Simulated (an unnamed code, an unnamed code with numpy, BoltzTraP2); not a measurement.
# Te2Mo: electron mobility, acoustic against temperature, fitted and tested on a withheld row

System: Te2Mo, 4 Te and 2 Mo in the cell, space group P6_3/mmc. Cell as run: a = 3.518, b = 3.518, c = 13.974 Å, angles 90.0, 90.0, 120.0°, 6 atoms. From the study “What limits the mobility in Te2Mo”.

Method: DFT LDA, scalar-relativistic, plane waves, PAW (unnamed code). Settings shared by all rows: cutoff 420 eV. The relaxation-time mobilities include in-scattering, computed again from the inputs after a first pass without it. The continuum model cannot tell whether a carrier traps itself on a few atoms, as holes do in many halides and oxides. Two models stand side by side: the polaron model dresses the carrier and counts polar modes alone, while the relaxation-time model keeps the bare mass and adds acoustic and impurity scattering, so their mobilities need not agree. Hellwarth's formula also reads low where kT is well under the phonon energy, by about 3kT/2ħω. These are closed-form models on parabolic, isotropic bands, good for trends.

Models at n = N_ionised = 1e16 cm^-3; no intervalley or optical deformation scattering.

The table, with one value held back:

```tsv
temperature (K)	electron mobility, acoustic (cm²/Vs)
100	25500
150	13900
200	9030
300	?
400	3190
500	2280
700	1380
```

Choose a law, fit it, and give the withheld electron mobility, acoustic (temperature = 300 K).

**Law.** Phonon-limited mobilities often follow a power of the temperature over a limited range, a straight line of ln μ against ln T. Only rows from 200 K up are used. In symbols, ln μ = c0 + c1 ln T, with electron mobility, acoustic in cm²/Vs.

**Fit.** Least squares on 4 rows: the means are 6.01388 for ln T and 8.03445 for ln μ; the sums about the means are Sxx = 0.841449 and Sxy = -1.26217. So c1 = Sxy/Sxx = -1.5 and c0 = 8.03445 − c1 × 6.01388 = 17.055.

```tsv
temperature (K)	ln T	ln μ	computed	fit	computed − fit
200	5.2983	9.1083	9030	9023.2	6.8
400	5.9915	8.0678	3190	3189.9	0.1
500	6.2146	7.7319	2280	2282.7	-2.7
700	6.5511	7.2298	1380	1377.9	2.1
```

The exponent is c1 = -1.5, so μ goes as T^-1.5 over this range. This recovers the T^(−3/2) law that the deformation-potential formula has built in.

**Prediction.** At temperature = 300 K, ln T = 5.7038, the fit gives ln μ = 8.4993, so the law predicts 4911.3 cm²/Vs. The computed value is 4920 cm²/Vs, 8.7 above the prediction (0.2 % of it). The row lies between fitted rows, so this is an interpolation.

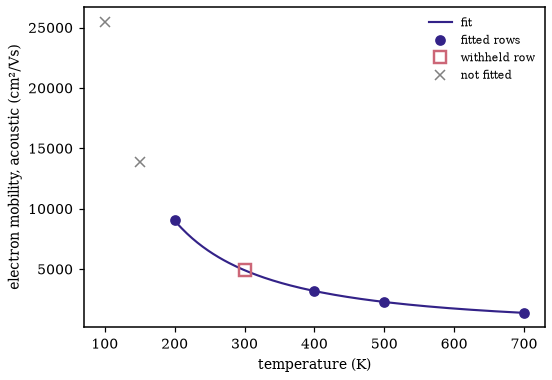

The rows, the fitted law and the withheld row.

Wall times in the study that this comes from, which may hold more runs than are used here (LDA, Te2Mo, 6 atoms), all on 4 threads of Arm Neoverse V2, shared host:

| program | run | k-mesh | cutoff | dense mesh | runs | wall time |
| --- | --- | --- | --- | --- | --- | --- |
| unnamed code | SCF | 6×6×2 | 420 eV | – | 1 | 2 s |
| unnamed code | relaxation of atoms | 9×9×2 | 420 eV | – | 1 | 12 s |
| unnamed code | SCF, dense-mesh levels and bands, from a saved state | 9×9×2 | 420 eV | 18×18×4 | 1 | 14 s |
| unnamed code | SCF and states at listed k-points, from a saved state | 9×9×2 | 420 eV | – | 3 | 3.8 to 20 s each |
| BoltzTraP2 | BoltzTraP2 interpolation and integration | – | – | 18×18×4 | 1 | 4.3 s |
| unnamed code | relaxation of atoms and states at listed k-points | 9×9×2 | 420 eV | – | 6 | 10 to 20 s each |
| unnamed code | DFPT phonons | 9×9×2 | 420 eV | – | 1 | 2.8 min |

[Launcher and loader lines and one remark on files are left out of these logs.]

[Logs are printed without paths, hosts, clocks, repeated set-up lines and the standing remarks that a program may print on its own settings, such as how far it seeks lower states.]

[Hosts, paths, dates, database ids (printed as entryN), source tags and the programs' standing remarks are cut or masked in the printed files.]
